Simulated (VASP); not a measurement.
## Ta: efg calculation

The run: efg calculation of Ta (1 atom in the cell). Method and program: Kohn-Sham DFT of a periodic cell, PBE, VASP PAW PBE potentials, recommended, no spin polarisation (VASP 6.6.1).

The structure derives from an entry of the Crystallography Open Database. It belongs to a series of runs on one base structure; here: PAW files in place of LAPW.

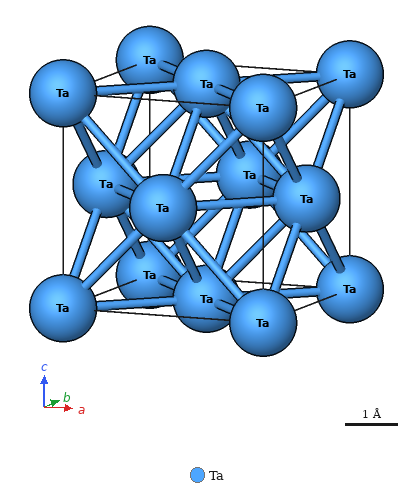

**Figure 1.** The input geometry (ball-and-stick view of the cell 4 times as large as that of the calculation, set on its symmetry axes, seen slightly off an axis).

### INCAR
```
PREC = Accurate
ENCUT = 520
EDIFF = 1E-8
ISMEAR = -1
SIGMA = 0.08
LREAL = False
LASPH = True
NELM = 100
ALGO = Fast
ISIF = 2
LWAVE = False
LCHARG = False
GGA = PE
LEFG = True
NBANDS = 12
```

### KPOINTS
```
Automatic mesh
0
Gamma
  15 15 15
```

### POSCAR
```
Ta
1.0
    0.0000000000      2.1100000000      2.1100000000
    2.1100000000      0.0000000000      2.1100000000
    2.1100000000      2.1100000000      0.0000000000
Ta
1
Direct
    0.0000000000      0.0000000000      0.0000000000
```

Hardware: 1 thread of AMD EPYC (Zen 4), 64 GiB of memory available, shared host.

Run as:
```bash
cat potpaw_PBE.64/Ta_pv/POTCAR > POTCAR
mpirun -np 1 vasp_std > vasp.out
```

### OSZICAR
```
N       E                     dE             d eps       ncg     rms          rms(c)
DAV:   1     0.600304448439E+02    0.60030E+02   -0.61532E+03  2888   0.873E+02
DAV:   2    -0.110946277183E+02   -0.71125E+02   -0.69463E+02  3196   0.242E+02
DAV:   3    -0.120896399193E+02   -0.99501E+00   -0.98057E+00  3528   0.269E+01
DAV:   4    -0.120924146336E+02   -0.27747E-02   -0.27745E-02  3172   0.157E+00
DAV:   5    -0.120924249502E+02   -0.10317E-04   -0.10317E-04  3536   0.914E-02    0.123E+01
RMM:   6    -0.117049928745E+02    0.38743E+00   -0.26318E-01  3056   0.433E+00    0.589E+00
RMM:   7    -0.115850326350E+02    0.11996E+00   -0.28384E-01  3171   0.439E+00    0.385E-01
RMM:   8    -0.115844682371E+02    0.56440E-03   -0.12043E-02  3478   0.998E-01    0.279E-01
RMM:   9    -0.115845897976E+02   -0.12156E-03   -0.18261E-03  3568   0.371E-01    0.638E-02
RMM:  10    -0.115845651961E+02    0.24601E-04   -0.26884E-04  3718   0.131E-01    0.144E-02
RMM:  11    -0.115845674011E+02   -0.22050E-05   -0.58025E-05  3754   0.540E-02    0.347E-03
RMM:  12    -0.115845683648E+02   -0.96366E-06   -0.79033E-06  3925   0.179E-02    0.359E-03
RMM:  13    -0.115845684648E+02   -0.10002E-06   -0.18978E-06  3693   0.854E-03    0.694E-03
RMM:  14    -0.115845688983E+02   -0.43351E-06   -0.30892E-07  3747   0.482E-03    0.166E-03
RMM:  15    -0.115845689149E+02   -0.16612E-07   -0.77946E-08  2846   0.154E-03    0.132E-03
RMM:  16    -0.115845689631E+02   -0.48200E-07   -0.14752E-08  2486   0.881E-04    0.190E-04
RMM:  17    -0.115845689921E+02   -0.28912E-07   -0.37427E-09  2229   0.454E-04    0.495E-04
RMM:  18    -0.115845689984E+02   -0.63440E-08   -0.57065E-10  1749   0.191E-04
   1 F= -.11584569E+02 E0= -.11570542E+02  d E =-.280536E-01
```

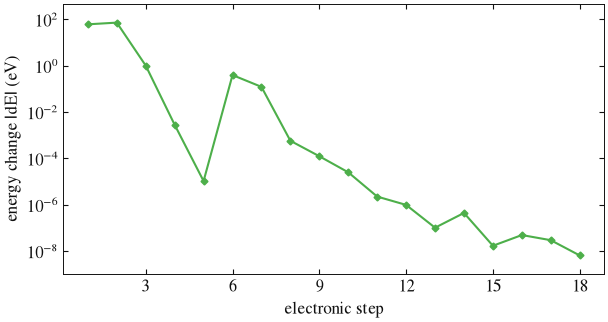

**Figure 2.** Convergence of the self-consistent field: energy change |dE| against the electronic step. It takes 18 electronic steps. The density is held fixed in the first few steps, and dE rises again when its update begins.

### Parts of OUTCAR
```
PREC = Accurate
   ENCUT = 520
   EDIFF = 1E-8
   ISMEAR = -1
   LREAL = False
   LASPH = True
   NELM = 100
   ISIF = 2
   GGA = PE

 ion  position               nearest neighbor table
   1  0.000  0.000  0.000-

  LATTYP: Found a face centered cubic cell.
 ALAT       =     4.2200000000

  Lattice vectors:

 A1 = (   0.0000000000,   2.1100000000,   2.1100000000)
 A2 = (   2.1100000000,   0.0000000000,   2.1100000000)
 A3 = (   2.1100000000,   2.1100000000,   0.0000000000)

Analysis of symmetry for initial positions (statically):
=====================================================================
 Subroutine PRICEL returns:
 Original cell was already a primitive cell.

 Routine SETGRP: Setting up the symmetry group for a
 face centered cubic supercell.

 Subroutine GETGRP returns: Found 48 space group operations
 (whereof 48 operations were pure point group operations)
 out of a pool of 48 trial point group operations.

The static configuration has the point symmetry O_h .

Analysis of symmetry for dynamics (positions and initial velocities):
=====================================================================
 Subroutine PRICEL returns:
 Original cell was already a primitive cell.

 Routine SETGRP: Setting up the symmetry group for a
 face centered cubic supercell.

 Subroutine GETGRP returns: Found 48 space group operations
 (whereof 48 operations were pure point group operations)
 out of a pool of 48 trial point group operations.

The dynamic configuration has the point symmetry O_h .

 Subroutine INISYM returns: Found 48 space group operations
 (whereof 48 operations are pure point group operations),
 and found     1 'primitive' translations

----------------------------------------------------------------------------------------

                                     Primitive cell

  volume of cell :      18.7879

  direct lattice vectors                    reciprocal lattice vectors
     0.000000000  2.110000000  2.110000000    -0.236966825  0.236966825  0.236966825
     2.110000000  0.000000000  2.110000000     0.236966825 -0.236966825  0.236966825
     2.110000000  2.110000000  0.000000000     0.236966825  0.236966825 -0.236966825

  length of vectors
     2.983990617  2.983990617  2.983990617     0.410438580  0.410438580  0.410438580

  position of ions in fractional coordinates (direct lattice)
     0.000000000  0.000000000  0.000000000

  ion indices of the primitive-cell ions
   primitive index   ion index
                 1           1

----------------------------------------------------------------------------------------

 KPOINTS: Automatic mesh

Automatic generation of k-mesh.
 Grid dimensions read from file:
 generate k-points for:   15   15   15

 Generating k-lattice:

  Cartesian coordinates                     Fractional coordinates (reciprocal lattice)
    -0.015797788  0.015797788  0.015797788     0.066666667  0.000000000  0.000000000
     0.015797788 -0.015797788  0.015797788     0.000000000  0.066666667  0.000000000
     0.015797788  0.015797788 -0.015797788     0.000000000  0.000000000  0.066666667

  Length of vectors
     0.027362572  0.027362572  0.027362572

  Shift w.r.t. Gamma in fractional coordinates (k-lattice)
     0.000000000  0.000000000  0.000000000

 Subroutine IBZKPT returns following result:
 ===========================================

 Found    120 irreducible k-points:

 Following reciprocal coordinates:
            Coordinates               Weight
  0.000000  0.000000  0.000000      1.000000
  0.066667  0.000000  0.000000      8.000000
  0.133333  0.000000  0.000000      8.000000
  0.200000  0.000000  0.000000      8.000000
  0.266667  0.000000  0.000000      8.000000
  0.333333  0.000000  0.000000      8.000000
  0.400000  0.000000  0.000000      8.000000
  0.466667  0.000000  0.000000      8.000000
  0.066667  0.066667  0.000000      6.000000
  0.133333  0.066667  0.000000     24.000000
  0.200000  0.066667  0.000000     24.000000
  0.266667  0.066667  0.000000     24.000000
  0.333333  0.066667  0.000000     24.000000
  0.400000  0.066667  0.000000     24.000000
  0.466667  0.066667  0.000000     24.000000
 -0.466667  0.066667  0.000000     24.000000
 -0.400000  0.066667  0.000000     24.000000
 -0.333333  0.066667  0.000000     24.000000
 -0.266667  0.066667  0.000000     24.000000
 -0.200000  0.066667  0.000000     24.000000
 -0.133333  0.066667  0.000000     24.000000
 -0.066667  0.066667  0.000000     12.000000
  0.133333  0.133333  0.000000      6.000000
  0.200000  0.133333  0.000000     24.000000
 [... further k-points ...]
   k-points           NKPTS =    120   k-points in BZ     NKDIM =    120   number of bands    NBANDS=     12
   number of dos      NEDOS =    301   number of ions     NIONS =      1
   total plane-waves  NPLWV =  13824
   dimension x,y,z NGX =    24 NGY =   24 NGZ =   24
   dimension x,y,z NGXF=    48 NGYF=   48 NGZF=   48
   ions per type =               1
   NGX,Y,Z   is equivalent  to a cutoff of  13.37, 13.37, 13.37 a.u.
   NGXF,Y,Z  is equivalent  to a cutoff of  26.74, 26.74, 26.74 a.u.
 SYSTEM =  unknown system
   PREC   = accura    normal or accurate (medium, high low for compatibility)
   ISTART =      0    job   : 0-new  1-cont  2-samecut
   ICHARG =      2    charge: 1-file 2-atom 10-const
   ISPIN  =      1    spin polarized calculation?
   LNONCOLLINEAR =      F non collinear calculations
   LSORBIT =      F    spin-orbit coupling
   LASPH  =      T    aspherical Exc in radial PAW
   ENCUT  =  520.0 eV  38.22 Ry    6.18 a.u.   5.55  5.55  5.55*2*pi/ulx,y,z
   NELM   =    100;   NELMIN=  2; NELMDL= -5     # of ELM steps
   EDIFF  = 0.1E-07   stopping-criterion for ELM
   LREAL  =      F    real-space projection
   EDIFFG = 0.1E-06   stopping-criterion for IOM
   NSW    =      0    number of steps for IOM
   IBRION =     -1    ionic relax: 0-MD 1-quasi-New 2-CG
   NFREE  =      0    steps in history (QN), initial steepest desc. (CG)
   ISIF   =      2    stress and relaxation
   ISYM   =      2    0-nonsym 1-usesym 2-fastsym
   POTIM  = 0.5000    time-step for ionic-motion
   TEBEG  =    0.0;   TEEND  =   0.0 temperature during run
   PSTRESS=    0.0 pullay stress
   NELECT =      11.0000    total number of electrons
   NUPDOWN=      -1.0000    fix difference up-down
   EMIN   =  10.00;   EMAX   =-10.00  energy-range for DOS
   EFERMI =   0.00;   METHOD = LEGACY
   ISMEAR =    -1;   SIGMA  =   0.08  broadening in eV -4-tet -1-fermi 0-gaus
   EFERMI_NEDOS =   21; number of points for ismear=-14 and -15
   IALGO  =     68    algorithm
   IMIX   =      4    mixing-type and parameters
     AMIX     =   0.40;   BMIX     =  1.00
     AMIX_MAG =   1.60;   BMIX_MAG =  1.00
  volume/ion in A,a.u.               =      18.79       126.79
  Fermi-wavevector in a.u.,A,eV,Ry     =   1.369556  2.588086 25.520242  1.875685
  Thomas-Fermi vector in A             =   2.495421
   LORBIT       =      0    0 simple, 1 ext, 2 COOP (PROOUT), +10 PAW based schemes
   GGA     = PE    functional components
   LHFCALC =     F    Hartree Fock is set to
   AEXX    =    0.0000 exact exchange contribution
   IVDW    =     0    specifies the selected vdW correction
   LEPSILON=     F    determine dielectric tensor
   LRPA    =     F    only Hartree local field effects (RPA)
 non-spin polarized calculation
 RMM-DIIS sequential band-by-band and
  energy-cutoff  :      520.00
  volume of cell :       18.79
 maximum number of plane-waves:       531
   NGX = 11   NGY = 11   NGZ = 11

 number of electron      11.0000001 magnetization

 Free energy of the ion-electron system (eV)
  ---------------------------------------------------
  ext. energy  EPLUGINS =         0.00000000
  ---------------------------------------------------
  free energy    TOTEN  =       -11.58456900 eV

  energy without entropy =      -11.55651536  energy(sigma->0) =      -11.57054218

 E-fermi :   5.5197     XC(G=0): -12.4071     alpha+bet :-12.7494

 val. band max:        5.5110233834   @ k =  -0.4667   0.3333   0.0667
 cond. band min:       5.5296732513   @ k =   0.4667   0.1333   0.0667
 fundamental gap:      0.0186498679
 Fermi energy:         5.5197436278

 k-point     1 :       0.0000    0.0000    0.0000
  band No.  band energies     occupation
      1     -28.1106      2.00000
      2     -28.1106      2.00000
      3     -28.1106      2.00000
      4      -2.6062      2.00000
      5       5.9669      0.00745
      6       5.9669      0.00745
      7       5.9669      0.00745
      8       8.9618      0.00000
      9       8.9618      0.00000
     10      17.9799      0.00000
     11      19.6506      0.00000
     12      22.8342      0.00000

 k-point     2 :       0.0667    0.0000    0.0000
  band No.  band energies     occupation
      1     -28.1575      2.00000
      2     -28.1165      2.00000
      3     -28.1165      2.00000
      4      -2.4280      2.00000
      5       5.8123      0.05035
      6       6.0515      0.00259
      7       6.0515      0.00259
      8       8.8788      0.00000
      9       8.8788      0.00000
     10      18.3539      0.00000
     11      19.6503      0.00000
     12      21.9475      0.00000

 k-point     3 :       0.1333    0.0000    0.0000
  band No.  band energies     occupation
      1     -28.2885      2.00000
      2     -28.1332      2.00000
      3     -28.1332      2.00000
      4      -1.9186      2.00000
      5       5.4339      1.49042
      6       6.2552      0.00020
      7       6.2552      0.00020
      8       8.7191      0.00000
      9       8.7191      0.00000
     10      19.2500      0.00000
     11      19.6490      0.00000
     12      20.6326      0.00000

 k-point     4 :       0.2000    0.0000    0.0000
  band No.  band energies     occupation
      1     -28.4770      2.00000
      2     -28.1578      2.00000
      3     -28.1578      2.00000
      4      -1.1603      2.00000
      5       5.0239      1.99594
      6       6.4068      0.00003
      7       6.4068      0.00003
      8       8.7338      0.00000
      9       8.7338      0.00000
     10      18.8448      0.00000
     11      19.6525      0.00000
     12      21.0517      0.00000

 k-point     5 :       0.2667    0.0000    0.0000
  band No.  band energies     occupation
      1     -28.6874      2.00000
      2     -28.1858      2.00000
      3     -28.1858      2.00000
      4      -0.3123      2.00000
      5       4.8014      1.99975
      6       6.3304      0.00008
      7       6.3304      0.00008
      8       9.1557      0.00000
      9       9.1557      0.00000
     10      17.7552      0.00000
     11      19.6509      0.00000
     12      21.6834      0.00000

 [... the levels of 18 k-points are left out ...]

 k-point    24 :       0.2000    0.1333    0.0000
  band No.  band energies     occupation
      1     -28.4068      2.00000
      2     -28.2034      2.00000
      3     -28.1951      2.00000
      4      -1.1142      2.00000
      5       4.6875      1.99994
      6       6.6726      0.00000
      7       6.8121      0.00000
      8       7.5610      0.00000
      9       9.4474      0.00000
     10      19.6482      0.00000
     11      20.6774      0.00000
     12      21.1051      0.00000

 [... further k-points ...]

------------------------ aborting loop because EDIFF is reached ----------------------------------------

  FORCE on cell =-STRESS in cart. coord.  units (eV):
  Direction    XX          YY          ZZ          XY          YZ          ZX
  --------------------------------------------------------------------------------------
  -------------------------------------------------------------------------------------
  Total        0.0680087      0.0680087      0.0680087      0.0000000     -0.0000000      0.0000000
  in kB        5.7995988      5.7995988      5.7995988      0.0000000     -0.0000000      0.0000000
  external PRESSURE =       5.7995988 kB  Pullay stress =       0.0000000 kB

 VOLUME and BASIS-vectors are now :
 -----------------------------------------------------------------------------
  energy-cutoff  :      520.00
  volume of cell :       18.79
      direct lattice vectors                 reciprocal lattice vectors
     0.000000000  2.110000000  2.110000000    -0.236966825  0.236966825  0.236966825
     2.110000000  0.000000000  2.110000000     0.236966825 -0.236966825  0.236966825
     2.110000000  2.110000000  0.000000000     0.236966825  0.236966825 -0.236966825

 POSITION                                       TOTAL-FORCE (eV/Angst)
 -----------------------------------------------------------------------------------
      0.00000      0.00000      0.00000        -0.000000      0.000000      0.000000
 -----------------------------------------------------------------------------------
    total drift:                               -0.000000     -0.000000     -0.000000

  FREE ENERGIE OF THE ION-ELECTRON SYSTEM (eV)
  ---------------------------------------------------
  free  energy   TOTEN  =       -11.5845689984 eV

  energy  without entropy=      -11.5565153637  energy(sigma->0) =      -11.57054218

 Electric field gradients (V/A^2)
---------------------------------------------------------------------
 ion       V_xx      V_yy      V_zz      V_xy      V_xz      V_yz
---------------------------------------------------------------------
   1       0.000     0.000    -0.000     0.000     0.000     0.000
---------------------------------------------------------------------

 Electric field gradients after diagonalization (V/A^2)
 (convention: |V_zz| > |V_xx| > |V_yy|)
----------------------------------------------------------------------
 ion       V_xx      V_yy      V_zz     asymmetry (V_yy - V_xx)/ V_zz
----------------------------------------------------------------------
   1      -0.000    -0.000     0.000       0.000
----------------------------------------------------------------------

           NMR quadrupolar parameters

 Cq : quadrupolar parameter    Cq=e*Q*V_zz/h
 eta: asymmetry parameters     (V_yy - V_xx)/ V_zz
 Q  : nuclear electric quadrupole moment in mb (millibarn)
----------------------------------------------------------------------
 ion       Cq(MHz)       eta       Q (mb)
----------------------------------------------------------------------
   1       0.000       0.000       1.000
----------------------------------------------------------------------
```

### CONTCAR
```
Ta
   1.00000000000000
     0.0000000000000000    2.1099999999999999    2.1099999999999999
     2.1099999999999999    0.0000000000000000    2.1099999999999999
     2.1099999999999999    2.1099999999999999    0.0000000000000000
  Ta
     1
Direct
     0.0000000000000000    0.0000000000000000    0.0000000000000000

  0.00000000E+00  0.00000000E+00  0.00000000E+00
```

### Results in brief

- outcome: converged
- space group (tolerance 0.01 Å): Fm-3m (225)
- electrons treated: 11
- free energy: −11.5846 eV
- Fermi energy of the self-consistent step: 5.520 eV
- gap on the k-point mesh: none (metallic)
- pressure: 0.58 GPa
- largest force (length of the vector): under 0.001 eV/Å
- wall time: 32 s
- peak memory: 0.12 GiB

Spin–orbit coupling is left out, which matters for Ta.
